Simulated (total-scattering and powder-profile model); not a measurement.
# How small particles of KCr₅S₈ scatter

KCr₅S₈ (space group C2/m, No. 12), with a = 17.798 Å, b = 3.447 Å, c = 8.598 Å and β = 105.0°. The scattering of neutrons by spheres cut from this crystal, 1.2, 1.6 and 3 nm across, was summed over all pairs of atoms (Debye's formula). The particles keep the crystal's positions; real surfaces would relax.

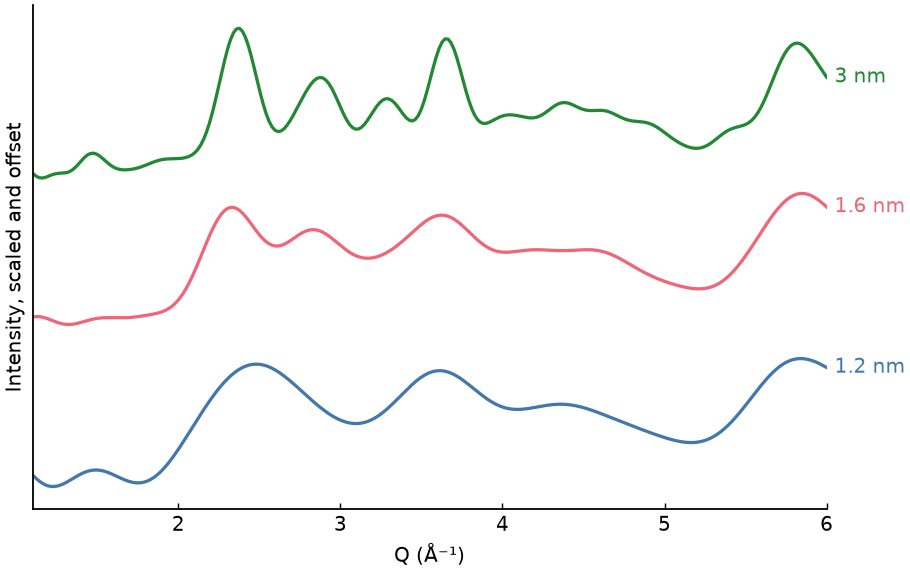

The strongest peak of the largest particle stands at 2.38 Å⁻¹. Its width at half height, counted from the valleys beside it, shrinks from 0.40 Å⁻¹ at 1.6 nm to 0.26 Å⁻¹ at 3 nm. A sphere of diameter D gives peaks about 7/D wide, 0.23 Å⁻¹ for 3 nm. The smallest particle has only 52 atoms, the largest 772. With so few, the lines of the crystal become broad humps. Cut out around one atom, the smallest sphere doesn't have the crystal's composition either: it holds 15 Cr, 5 K and 32 S atoms.

Unless a measurement is named, the values are calculated.
